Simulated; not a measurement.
# Charge state −1 of N_i (6-fold void) in GaN (P6_3mc)

Wanted: the geometry of N_i (6-fold void) at charge −1 in GaN (P6_3mc), and the states that it brings. We take a cell of 72 host atoms with 1 N put in.

Main program and level: unnamed code; plane-wave PAW DFT, r2SCAN; relaxation and single points of a defect supercell at fixed charge in a uniform background.

## 1. The starting structure

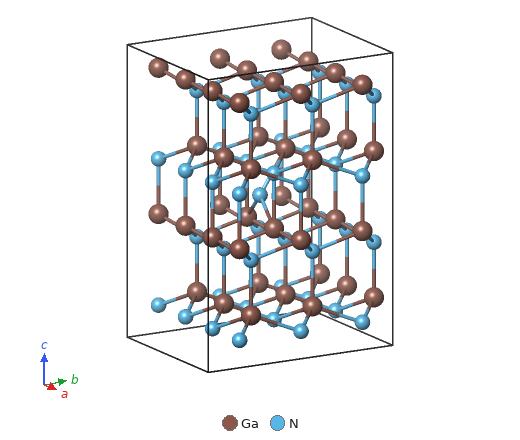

The starting structure, seen slightly off an axis (gallium brown, nitrogen blue). Some periodic images of atoms are drawn too.

The cell holds 73 atoms: 36 Ga and 37 N. Cell: a = 9.550 Å, b = 9.550 Å, c = 10.368 Å, α = 90.0°, β = 90.0°, γ = 120.0°. It derives from GaN (space group P6_3mc). Nearest the centre at fractional (0.721, 0.776, 0.344): N73 at 0.00 Å, Ga65 at 1.87 Å, N67 at 1.87 Å, Ga41 at 1.87 Å, N43 at 1.87 Å, N68 at 1.87 Å, Ga66 at 1.87 Å, N35 at 2.91 Å. The cell carries charge −1.

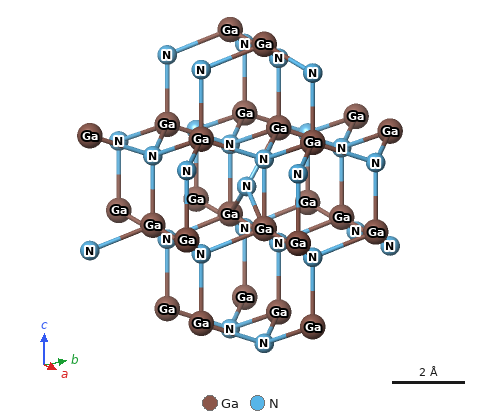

The atoms within 5 Å of the centre.

Structure file:

```xyz
73
Lattice="9.5498 0.0000 0.0000 -4.7749 8.2704 0.0000 0.0000 0.0000 10.3677" Properties=species:S:1:pos:R:3 pbc="T T T"
Ga    1.5916    0.9189    2.5873
Ga    0.0000    1.8379    5.1792
N     1.5916    0.9189    4.5405
N     0.0000    1.8379    1.9486
Ga    1.5916    0.9189    7.7711
Ga    0.0000    1.8379   10.3630
N     1.5916    0.9189    9.7243
N     0.0000    1.8379    7.1324
Ga    0.0000    3.6757    2.5873
Ga   -1.5916    4.5947    5.1792
N     0.0000    3.6757    4.5405
N    -1.5916    4.5947    1.9486
Ga    0.0000    3.6757    7.7711
Ga   -1.5916    4.5947   10.3630
N     0.0000    3.6757    9.7243
N    -1.5916    4.5947    7.1324
Ga   -1.5916    6.4325    2.5873
Ga   -3.1833    7.3515    5.1792
N    -1.5916    6.4325    4.5405
N    -3.1833    7.3515    1.9486
Ga   -1.5916    6.4325    7.7711
Ga   -3.1833    7.3515   10.3630
N    -1.5916    6.4325    9.7243
N    -3.1833    7.3515    7.1324
Ga    4.7749    0.9189    2.5873
Ga    3.1833    1.8379    5.1792
N     4.7749    0.9189    4.5405
N     3.1833    1.8379    1.9486
Ga    4.7749    0.9189    7.7711
Ga    3.1833    1.8379   10.3630
N     4.7749    0.9189    9.7243
N     3.1833    1.8379    7.1324
Ga    3.1833    3.6757    2.5873
Ga    1.5916    4.5947    5.1792
N     3.1833    3.6757    4.5405
N     1.5916    4.5947    1.9486
Ga    3.1833    3.6757    7.7711
Ga    1.5916    4.5947   10.3630
N     3.1833    3.6757    9.7243
N     1.5916    4.5947    7.1324
Ga    1.5916    6.4325    2.5873
Ga    0.0000    7.3515    5.1792
N     1.5916    6.4325    4.5405
N     0.0000    7.3515    1.9486
Ga    1.5916    6.4325    7.7711
Ga    0.0000    7.3515   10.3630
N     1.5916    6.4325    9.7243
N     0.0000    7.3515    7.1324
Ga    7.9582    0.9189    2.5873
Ga    6.3665    1.8379    5.1792
N     7.9582    0.9189    4.5405
N     6.3665    1.8379    1.9486
Ga    7.9582    0.9189    7.7711
Ga    6.3665    1.8379   10.3630
N     7.9582    0.9189    9.7243
N     6.3665    1.8379    7.1324
Ga    6.3665    3.6757    2.5873
Ga    4.7749    4.5947    5.1792
N     6.3665    3.6757    4.5405
N     4.7749    4.5947    1.9486
Ga    6.3665    3.6757    7.7711
Ga    4.7749    4.5947   10.3630
N     6.3665    3.6757    9.7243
N     4.7749    4.5947    7.1324
Ga    4.7749    6.4325    2.5873
Ga    3.1833    7.3515    5.1792
N     4.7749    6.4325    4.5405
N     3.1833    7.3515    1.9486
Ga    4.7749    6.4325    7.7711
Ga    3.1833    7.3515   10.3630
N     4.7749    6.4325    9.7243
N     3.1833    7.3515    7.1324
N     3.1833    6.4138    3.5639
```

The host's dielectric constants go in as inputs: (5.83, 5.83, 6.02) for the electrons alone, (10.10, 10.10, 11.19) with the ions, computed on the host (DFPT, PBEsol, on the r2SCAN cell), and a cell off the functional's own equilibrium shifts the ionic part.

The cell's shortest repeat is 9.5 Å.

The total moment is held at 2 μB.

## 2. Relaxation, r2SCAN

Each atom starts 0.05 Å or so off its site in a random direction: a symmetric start keeps its symmetry, and would miss off-centre moves and Jahn–Teller distortions. Forces are taken at one point at (¼, ¼, ¼). The cell holds 1 electron more than the neutral one, with a uniform background that keeps it neutral on the whole. The moment is locked at 2 μB to get this spin state; other moments, where tried, are runs of their own.

Input file qm1_M2.relax/input.yaml:

```yaml
crystal:
  lattice:
    - [3.18327254, 0.0, 0.0]
    - [-1.59163627, 2.75679489, 0.0]
    - [0.0, 0.0, 5.18383161]
  atoms:
    - { symbol: Ga, position: [0.66666667, 0.33333333, 0.49910624] }
    - { symbol: Ga, position: [0.33333333, 0.66666667, 0.99910624] }
    - { symbol: "N", position: [0.66666667, 0.33333333, 0.87589376] }
    - { symbol: "N", position: [0.33333333, 0.66666667, 0.37589376] }
  supercell: [3, 3, 2]
  defects:
    - { interstitial: { symbol: "N", position: [0.72109, 0.775513, 0.34375] } }
total_charge: -1
basis:
  ecutwfc: 500
  xc_grid: 2
hamiltonian:
  xc: r2scan
  pseudopotentials: { kind: paw, paw: { folder: soft_1 } }
kpoints:
  mp_grid: { grid: [1, 1, 1], shift: [0.25, 0.25, 0.25] }
magnetization:
  spin_polarized: true
  initial_magnetization: 2
  spin_locking: { lock_magnetization: hard }
scf:
  occupations: { method: fixed }
  max_iter: 60
output:
  forces: true
  charged_corrections: { epsilon: [5.83, 5.83, 6.02], static_epsilon: [10.1, 10.1, 11.19] }
relax:
  f_tol: 0.02
  max_steps: 80
  random_displacement: { amplitude: 0.05, seed: 4263 }
checkpoint:
  write: "../qm1_M2.relax.run"
  compress: false
  write_wavefunctions: true
  write_every: 100000
```

Launch:

```
dft run input.yaml --threads 6 --pin off --max-ram 37683MiB --backend cuda --events-out ev --progress --plain --runs-dir out
```

Numbers of over 12 decimals in the logs are rounded to 6 here.

The program printed:

```text
[... repeated set-up lines and file paths are left out, and long positions are rounded to six places ...]
Warning: This run holds its total moment fixed (magnetization.spin_locking.lock_magnetization: hard) and mixes its density by anderson or broyden (scf.mixing.algorithm, typed or taken by auto). [...]
Engine: dft, x86_64-unknown-linux-gnu
Pseudopotentials: kind: paw
Pseudopotential: Ga, paw, valence charge 13, recommended cutoff 500 eV (meta_gga), soft_1/Ga.paw
Pseudopotential: N, paw, valence charge 5, recommended cutoff 500 eV (meta_gga), soft_1/N.paw
Functional definition: r2SCAN
  parameter k0 = 0.174
  parameter k1 = 0.065
  parameter a1 = 4.9479
  exchange = r2scan_x(k0 = k0, k1 = k1, a1 = a1)
  correlation = r2scan_c
device memory: the entry about to start is reckoned to put 7.6 GiB on a device that reports 60.2 GiB free
GPU FFT provider: cuFFT
GPU libraries: cuBLAS 13.8.2, cuFFT 12.4.0, cuSOLVER 12.3.4
Crystal: 73 atoms, lattice volume = 818.845 Å³
Basis set: ecut = 500 eV, 20899 PW (Γ), exchange–correlation on 144×144×160 points (8 copies of the dense FFT grid, shifted against one another)
Bands: 401, of which v1, the nominal top of the filled ones, is band 327 counted from 1 (326 counted from 0)
Symmetry: 1 space group operations
k-points: 1
Non-local potential: Ga, projectors of the file, l = 0: 2, l = 1: 2, l = 2: 3, l = 3: 1
Non-local potential: N, projectors of the file, l = 0: 2, l = 1: 2, l = 2: 1
PAW form: soft (Blöchl's): semilocal exchange-correlation on the pseudo side does not see the compensation charge
PAW frozen core: Ga, regenerated for the run's functional (the file was generated under x = pbe(κ = 0.804, μ = 0.219515), c = pbe(β = 0.066725))
PAW frozen core: N, regenerated for the run's functional (the file was generated under x = pbe(κ = 0.804, μ = 0.219515), c = pbe(β = 0.066725))
PAW one-centre angular grid: Ga, 590 points (default); XC on 160 Gauss nodes
PAW one-centre angular grid: N, 302 points (default); XC on 160 Gauss nodes
Initial density: superposition of atomic densities (chi_scale 0.1, normalization cell, long waves kept (reshape's long-wave potential 0.27 eV rms))
Starting moments: Σ|m| = 2 μB on 73 of 73 sites
Initial wavefunctions: pseudopotential atomic-orbital guess
GPU buffer pool allocated for 414720 grid points (all kernels)
GPU transforms: local potential: pruned to the plane-wave sphere, on 72×72×75; band sums: pruned to the plane-wave sphere, on 72×72×80
Functional: x = r2scan, c = r2scan; τ floored in thin density (d = 2e-4 eV/Å³)
SCF iter   1: F=—  HF=-150726.816909 eV  |F-HF|=—  |Δ(HF+E_count)|=         —  Δρ=5.81e-2 (↑5.47e-2 ↓5.81e-2)  dr2=8.69e1  dr2_τ=2.61e0  dr2_m=2.67e-1  M=2.000 μB ∫|m|=2.035 μB  β_m=1.20  ethr=3.10e-3  ⟨swp⟩=4.0  Hψ=2116  notcnv=0  defer=138
preconditioner: auto → Resta (q_TF=auto, 2.628 Å⁻¹)  ε∞=4.5  [insulator: Δε(μ)=0.436 eV  Ē_g=17.754 eV  n_scr=236 (ndim 8)  ℏωp=33.2 eV  f_vac=0.000  ε∞_Penn≈4.5]
spin=Collinear: Resta preconditioning applied to the charge; magnetization (m = ρ↑ − ρ↓) channel mixes plain (no charge-response kernel on spin).
SCF iter   2: F=—  HF=-150713.867037 eV  |F-HF|=—  |Δ(HF+E_count)|=    1.29e1  Δρ=3.74e-2 (↑3.74e-2 ↓3.54e-2)  dr2=3.10e1  dr2_τ=1.90e-1  dr2_m=2.43e-1  M=2.000 μB ∫|m|=2.228 μB  β_m=1.20  ethr=3.10e-3  ⟨swp⟩=2.0  Hψ=1528  notcnv=0  defer=138  κ⁻¹=1.0e0(r=1)
SCF iter   3: F=—  HF=-150711.732027 eV  |F-HF|=—  |Δ(HF+E_count)|=    2.14e0  Δρ=1.97e-2 (↑1.85e-2 ↓1.97e-2)  dr2=6.84e0  dr2_τ=5.72e-2  dr2_m=6.01e-2  M=2.000 μB ∫|m|=2.346 μB  β_m=1.20  ethr=3.10e-3  ⟨swp⟩=2.5  Hψ=1876  notcnv=0  defer=139  κ⁻¹=1.8e-1(r=2)
SCF iter   4: F=—  HF=-150712.176227 eV  |F-HF|=—  |Δ(HF+E_count)|=   4.44e-1  Δρ=1.05e-2 (↑1.05e-2 ↓1.03e-2)  dr2=1.91e0  dr2_τ=2.02e-2  dr2_m=1.22e-2  M=2.000 μB ∫|m|=2.232 μB  β_m=1.20  ethr=1.05e-3  ⟨swp⟩=2.0  Hψ=1429  notcnv=0  defer=143  κ⁻¹=1.7e-2(r=3)
SCF iter   5: F=—  HF=-150712.184528 eV  |F-HF|=—  |Δ(HF+E_count)|=   8.30e-3  Δρ=3.89e-3 (↑3.84e-3 ↓3.89e-3)  dr2=3.30e-1  dr2_τ=4.91e-3  dr2_m=6.51e-3  M=2.000 μB ∫|m|=2.203 μB  β_m=1.20  ethr=2.91e-4  ⟨swp⟩=2.5  Hψ=1432  notcnv=0  defer=142  κ⁻¹=5.6e-3(r=4)
SCF iter   6: F=—  HF=-150712.203853 eV  |F-HF|=—  |Δ(HF+E_count)|=   1.93e-2  Δρ=1.81e-3 (↑1.81e-3 ↓1.77e-3)  dr2=5.25e-2  dr2_τ=7.10e-4  dr2_m=2.79e-3  M=2.000 μB ∫|m|=2.207 μB  β_m=1.20  ethr=5.05e-5  ⟨swp⟩=2.0  Hψ=1324  notcnv=0  defer=143  κ⁻¹=8.0e-4(r=5)
SCF iter   7: F=—  HF=-150712.227540 eV  |F-HF|=—  |Δ(HF+E_count)|=   2.37e-2  Δρ=1.28e-3 (↑1.28e-3 ↓1.23e-3)  dr2=2.35e-2  dr2_τ=1.41e-4  dr2_m=1.27e-4  M=2.000 μB ∫|m|=2.207 μB  β_m=1.20  ethr=8.03e-6  ⟨swp⟩=2.5  Hψ=1324  notcnv=0  defer=144  κ⁻¹=1.9e-4(r=6)
SCF iter   8: F=—  HF=-150712.243084 eV  |F-HF|=—  |Δ(HF+E_count)|=   1.55e-2  Δρ=6.17e-4 (↑6.17e-4 ↓5.52e-4)  dr2=5.39e-3  dr2_τ=5.97e-5  dr2_m=2.22e-4  M=2.000 μB ∫|m|=2.208 μB  β_m=1.20  ethr=3.59e-6  ⟨swp⟩=2.0  Hψ=1435  notcnv=0  defer=141  κ⁻¹=5.4e-5(r=7)
SCF iter   9: F=—  HF=-150712.244104 eV  |F-HF|=—  |Δ(HF+E_count)|=   1.02e-3  Δρ=1.59e-4 (↑1.59e-4 ↓1.40e-4)  dr2=5.08e-4  dr2_τ=3.35e-6  dr2_m=1.14e-5  M=2.000 μB ∫|m|=2.209 μB  β_m=1.20  ethr=8.24e-7  ⟨swp⟩=2.0  Hψ=1460  notcnv=0  defer=144  κ⁻¹=1.8e-5(r=8)
SCF iter  10: F=—  HF=-150712.244095 eV  |F-HF|=—  |Δ(HF+E_count)|=   8.79e-6  Δρ=9.15e-5 (↑9.15e-5 ↓9.08e-5)  dr2=1.07e-4  dr2_τ=1.42e-6  dr2_m=8.51e-7  M=2.000 μB ∫|m|=2.208 μB  β_m=1.20  ethr=7.77e-8  ⟨swp⟩=2.0  Hψ=1321  notcnv=0  defer=144  κ⁻¹=3.3e-6(r=8)
SCF iter  11: F=—  HF=-150712.244327 eV  |F-HF|=—  |Δ(HF+E_count)|=   2.32e-4  Δρ=4.84e-5 (↑4.84e-5 ↓4.81e-5)  dr2=2.66e-5  dr2_τ=4.08e-7  dr2_m=4.17e-7  M=2.000 μB ∫|m|=2.207 μB  β_m=1.20  ethr=1.63e-8  ⟨swp⟩=2.0  Hψ=1321  notcnv=0  defer=144  κ⁻¹=6.9e-6(r=8)
SCF iter  12: F=-150712.244436 eV  HF=-150712.244423 eV  |F-HF|=1.31e-5  |Δ(HF+E_count)|=   9.55e-5  Δρ=2.40e-5 (↑2.36e-5 ↓2.40e-5)  dr2=8.13e-6  dr2_τ=6.62e-8  dr2_m=4.10e-8  M=2.000 μB ∫|m|=2.207 μB  ethr=1.53e-9  ⟨swp⟩=3.0  Hψ=2118  notcnv=0
SCF 1 converged in 12 iterations: F = -150712.244436 eV  dr2 = 8.13e-6
  greatest PAW one-centre occupation: 0.995 electrons in one spin orbital (limit 2), on the Ga atom at site 65 (counted from 0), in its partial waves of l = 2
relax step   1: F+E_penalty+E_count = -150712.24443597 eV  Δ(F+E_penalty+E_count) = +0.000e0 eV  max|allowed force component| = 5.636e0 eV/Å  Δτ_max = 0.0000 Å  (12 SCF iters, dr2 threshold 1.00e-5 eV, accepted)
[... the SCF cycles and remarks between the steps are left out from here to the last step ...]
[...]
SCF iter   3: F=—  HF=-150717.687577 eV  |F-HF|=—  |Δ(HF+E_count)|=   1.12e-6  Δρ=9.81e-5 (↑9.25e-5 ↓9.81e-5)  dr2=1.07e-4  dr2_τ=5.01e-7  dr2_m=3.95e-7  M=2.000 μB ∫|m|=2.280 μB  β_m=1.20  ethr=3.87e-8  ⟨swp⟩=2.0  Hψ=1286  notcnv=0  defer=134  κ⁻¹=6.7e-2(r=2)
SCF iter   4: F=—  HF=-150717.687585 eV  |F-HF|=—  |Δ(HF+E_count)|=   8.24e-6  Δρ=3.02e-5 (↑3.02e-5 ↓2.50e-5)  dr2=1.46e-5  dr2_τ=1.08e-7  dr2_m=2.60e-7  M=2.000 μB ∫|m|=2.280 μB  β_m=1.20  ethr=1.64e-8  ⟨swp⟩=2.0  Hψ=1320  notcnv=0  defer=134  κ⁻¹=7.8e-3(r=3)
SCF iter   5: F=—  HF=-150717.690042 eV  |F-HF|=—  |Δ(HF+E_count)|=   2.46e-3  Δρ=1.32e-5 (↑1.32e-5 ↓1.20e-5)  dr2=4.00e-6  dr2_τ=2.03e-8  dr2_m=4.75e-8  M=2.000 μB ∫|m|=2.280 μB  β_m=1.20  ethr=2.24e-9  ⟨swp⟩=2.0  Hψ=1320  notcnv=0  defer=134  κ⁻¹=2.9e-3(r=4)
SCF iter   6: F=—  HF=-150717.690043 eV  |F-HF|=—  |Δ(HF+E_count)|=   7.28e-7  Δρ=7.23e-6 (↑6.87e-6 ↓7.23e-6)  dr2=1.23e-6  dr2_τ=6.69e-9  dr2_m=2.55e-8  M=2.000 μB ∫|m|=2.280 μB  β_m=1.20  ethr=6.12e-10  ⟨swp⟩=2.0  Hψ=1320  notcnv=0  defer=134  κ⁻¹=7.1e-4(r=5)
SCF iter   7: F=—  HF=-150717.690043 eV  |F-HF|=—  |Δ(HF+E_count)|=   6.30e-8  Δρ=2.74e-6 (↑2.74e-6 ↓2.34e-6)  dr2=1.54e-7  dr2_τ=1.50e-9  dr2_m=2.74e-9  M=2.000 μB ∫|m|=2.280 μB  β_m=1.20  ethr=1.88e-10  ⟨swp⟩=2.0  Hψ=1322  notcnv=0  defer=134  κ⁻¹=1.2e-4(r=6)
SCF iter   8: F=-150717.690043 eV  HF=-150717.690043 eV  |F-HF|=3.86e-8  |Δ(HF+E_count)|=   3.06e-8  Δρ=1.24e-6 (↑1.24e-6 ↓1.09e-6)  dr2=2.38e-8  dr2_τ=3.08e-10  dr2_m=5.14e-10  M=2.000 μB ∫|m|=2.280 μB  ethr=1.53e-11  ⟨swp⟩=3.0  Hψ=2087  notcnv=0
SCF 15 converged in 8 iterations: F = -150717.690043 eV  dr2 = 2.38e-8
relax step  15: F+E_penalty+E_count = -150717.69004280 eV  Δ(F+E_penalty+E_count) = -6.966e-4 eV  max|allowed force component| = 1.778e-2 eV/Å  Δτ_max = 0.0035 Å  (8 SCF iters, accepted)
NSCF: frozen V_eff on 1 k-points
the band table was solved once a step of the walk had ended and its energy, with any forces and stress, was formed, with the checks that follow a solve (3748 applications of the Hamiltonian). They found nothing against the state; [...]
iter 1 solved again at ethr=3.72e-12 eV; its pass at ethr=3.10e-3 eV (dr2=2.43e-8 eV) is discarded
SCF iter   1: F=—  HF=-150717.690043 eV  |F-HF|=—  |Δ(HF+E_count)|=         —  Δρ=1.24e-6 (↑1.24e-6 ↓1.09e-6)  dr2=2.38e-8  dr2_τ=3.08e-10  dr2_m=5.14e-10  M=2.000 μB ∫|m|=2.280 μB  β_m=1.20  ethr=3.72e-12  ⟨swp⟩=2.0  Hψ=2886  notcnv=0
SCF iter   2: F=-150717.690043 eV  HF=-150717.690043 eV  |F-HF|=2.14e-8  |Δ(HF+E_count)|=   2.21e-8  Δρ=8.62e-7 (↑8.62e-7 ↓8.34e-7)  dr2=1.41e-8  dr2_τ=1.18e-10  dr2_m=4.60e-11  M=2.000 μB ∫|m|=2.280 μB  ethr=3.64e-12  ⟨swp⟩=2.5  Hψ=1465  notcnv=0
SCF 16 converged in 2 iterations: F = -150717.690043 eV  dr2 = 1.41e-8
NSCF: frozen V_eff on 1 k-points
the band table was solved once a step of the walk had ended and its energy, with any forces and stress, was formed, with the checks that follow a solve (2853 applications of the Hamiltonian). They found nothing against the state; [...]
SCF converged after 2 iterations
Stability not checked: this state was not tested for a lower state beside it, because the mixer in use, unlike msr1, does not test its closes by its own steps (another_mixer; see scf.mixing.algorithm and scf.lower_state_search)
Magnetization: 2.0000 μB (328.0000 up, 326.0000 down)
Absolute magnetization: 2.2832 μB (∫|ρ↑−ρ↓|, with the PAW one-centre terms)
Spin contamination: 0.0149 ħ² per cell (⟨S²⟩ above its minimum at these occupations)
Per-site moments (μB) at R_I (Å): [(-0.000207341, 0.801791), (-0.000140828, 0.799718), (0.010766, 0.796856), [... 70 left out ...]
Free energy (F): -150717.690043 eV
Harris-Foulkes:  -150717.690043 eV  (|F-HF|=2.14e-8)
Internal energy: -150717.690043 eV  (E = F + TS)
E sigma→0 (E₀):  -150717.690043 eV
Fermi energy:    10.791225 (↑ 10.326608, ↓ 10.791225) eV
--- Per-component energies (eV) ---
  E_band       = -456.580952
  E_kinetic    = 8812.038478
  E_local      = -50945.173027  (includes V_loc(G=0)·N_el)
  E_nonlocal   = -1866.688841
  E_hartree    = 32355.245616
  E_xc         = -4243.939575
  E_vxc        = -5144.111357  (∫ρ·V_xc dr)
  E_paw        = -77225.301233  (= ΣΔE_a)
  E_vpaw       = -16303.630136  (= ΣTr[D̂ρ^β])
  E_aug_tail   = 0.000941  (compensation charges beyond the density's cutoff)
  E_vtau       = 280.492225  (kinetic-family band-sum trace: ∫τ·v_τ [+ j·A + Jᵃ·Aᵃ] dr)
  E_ewald      = -57579.268152
  E_core_change = -24.604250  (= ΣΔE_core)
  E_smearing   = -0.000000  (= −TS)
  E_closure    = 0.000000  (closes the sum)
  E_deformation_potential = -18.227234  (in the stress; not in F)
  Σ components = -150717.690043   (vs F -150717.690043, Δ=0.00e0)
--- Forces (eV/Å), atoms counted from 1 ---
  atom   1  Ga     0.00416881     0.00289252    -0.00401754
  atom   2  Ga     0.00305211     0.00215228    -0.00013810
  [... 30 atoms left out ...]
  atom  33  Ga     0.00989080     0.01040572    -0.01035907
  [... 1 atom left out ...]
  atom  35  N     -0.00033090    -0.01198390     0.00068403
  [... 5 atoms left out ...]
  atom  41  Ga     0.01012974     0.00088844    -0.00519810
  [... 1 atom left out ...]
  atom  43  N     -0.00465439     0.00403173     0.01092759
  [... 16 atoms left out ...]
  atom  60  N     -0.00816527    -0.00314897    -0.00123898
  [... 4 atoms left out ...]
  atom  65  Ga    -0.00407649    -0.00132536    -0.01743086
  atom  66  Ga     0.00194326     0.00091958     0.00269545
  atom  67  N     -0.00271865     0.00131761     0.00762369
  atom  68  N      0.00169147     0.00239238    -0.00334088
  [... 4 atoms left out ...]
  atom  73  N     -0.01741840     0.01773473     0.01671805
  max |Σ_I F_I| component: 4.68e-3 eV/Å
--- Charged-cell corrections in eV (Makov–Payne, q = -1.000 e, ε = [10.100, 10.100, 11.190]) ---
  F (periodic)     = -150717.690043  (uncorrected; the corrections below are reported, never added to it)
  E_corr1          = +0.209877  (monopole, q²α_M/2ε̄L, of the cell on which ε is isotropic)
  F Makov-Payne    = -150717.480166  (F + E_corr1; no measured alignment; for a localised charge, not one spread in a band: unchecked)
  no potential alignment in this run, which stands beside a crystal: run the host's input off dft write-host-input, and read the two finished runs by dft place-levels (neither reads a slab, a wire or a sheet, whose cell leaves a vacuum)
--- Band table (eV) ---
  k-point 0 ↑: bands = ["-7.4650", "-7.0337", "-6.8864", "-6.8067", [... 393 left out ...] "18.8084", "18.9142", "19.0990", "19.1958"]
  k-point 0 ↓: bands = ["-7.0918", "-6.8764", "-6.8656", "-6.7884", [... 393 left out ...] "18.8359", "18.9382", "19.1163", "19.2163"]
--- Relaxed structure (15 steps of the walk, 12 accepted, 0 SCFs on fresh bases) ---
  F+E_penalty+E_count = -150717.69004280 eV   max|allowed force component| = 1.778e-2 eV/Å
  atoms:
    - { symbol: Ga, position: [0.223257, 0.112278, 0.250796] }
    - { symbol: Ga, position: [0.112337, 0.222217, 0.498499] }
    [... 30 atoms left out ...]
    - { symbol: Ga, position: [0.555878, 0.447025, 0.255433] }
    [... 1 atom left out ...]
    - { symbol: N, position: [0.546472, 0.424700, 0.452675] }
    [... 5 atoms left out ...]
    - { symbol: Ga, position: [0.563367, 0.780760, 0.246981] }
    [... 1 atom left out ...]
    - { symbol: N, position: [0.551730, 0.781194, 0.444840] }
    [... 16 atoms left out ...]
    - { symbol: N, position: [0.784843, 0.553238, 0.179585] }
    [... 4 atoms left out ...]
    - { symbol: Ga, position: [0.884631, 0.782151, 0.248781] }
    - { symbol: Ga, position: [0.778462, 0.887796, 0.498374] }
    - { symbol: N, position: [0.899872, 0.782212, 0.447686] }
    - { symbol: N, position: [0.787248, 0.909349, 0.174949] }
    [... 4 atoms left out ...]
    - { symbol: N, position: [0.667664, 0.663586, 0.318961] }
```

It took 39 s on 1 × NVIDIA H100 80GB HBM3 with 6 threads of AMD EPYC 7R13 (Zen 3), shared host; peak memory 2.4 GiB.

[end of part 1 of 2]

[Logs are printed without paths, hosts, clocks, repeated set-up lines and the standing remarks that a program may print on its own settings, such as how far it seeks lower states.]

[Hosts, paths, dates, database ids (printed as entryN), source tags and the programs' standing remarks are cut or masked in the printed files.]

[A defect's name tells the site on which it was built; relaxed atoms can leave that site.]

[For some hosts the program warned that the k-mesh of the response run may be too coarse for force constants and the static dielectric constant; such warnings are not shown here.]
